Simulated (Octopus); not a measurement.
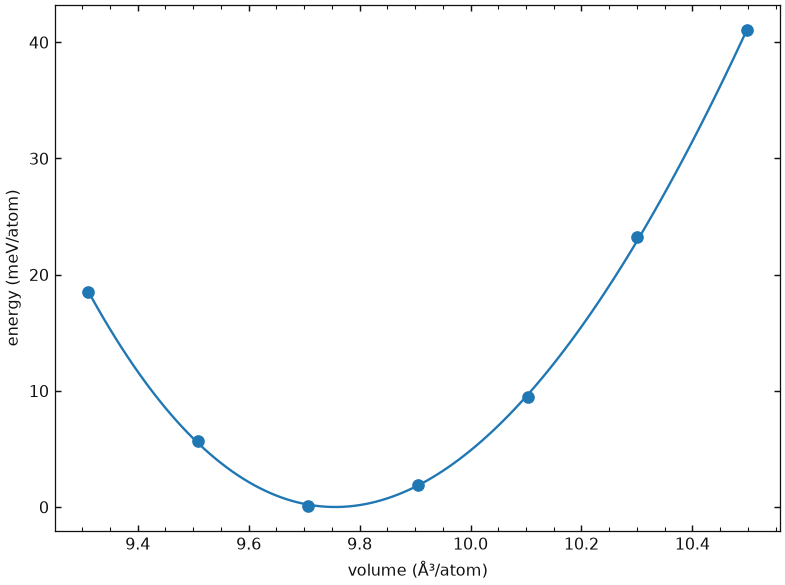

Figure. Energy against volume for HfB₂, space group P6/mmm (No. 191).

A third-order Birch–Murnaghan fit gives V0 = 9.76 Å³/atom, B0 = 268 GPa and B′ = 4.7. The energy is 18.52 meV/atom at volume 9.31 Å³/atom and 41.05 meV/atom at 10.50 Å³/atom; the lowest computed point is at volume 9.71 Å³/atom (0.08 meV/atom), in a single well.

How it was computed, with Octopus 16.4: DFT on a real-space grid with pseudopotentials, no spin polarisation; energies at scaled volumes of the given cell, shape and fractions fixed, counted from the fit's minimum, third-order Birch-Murnaghan fit. Level: PBEsol.

```json
{"setting": "k mesh", "value": "10×10×8"}
{"setting": "occupations", "value": "Fermi–Dirac"}
{"setting": "smearing width", "value": "0.05 eV"}
{"setting": "potentials", "value": "pseudodojo_pbesol"}
{"setting": "program settings", "value": "grid points 24,24,27"}
```

Cell as given: a = 3.140 Å, b = 3.140 Å, c = 3.480 Å, α = 90.00°, β = 90.00°, γ = 120.00°; 3 atoms.

Limits of the calculation: shape and atomic fractions are frozen while scaling, which makes layered, chain and framework solids too stiff.

Timing: 8 timed runs behind this (PBEsol equation of state; inputs of 3 atoms) needed 4 to 29 min of wall time each (median 4.1 min), on one thread of Intel Xeon 6975P-C (Granite Rapids). The hosts were shared with other jobs, which can slow a run.
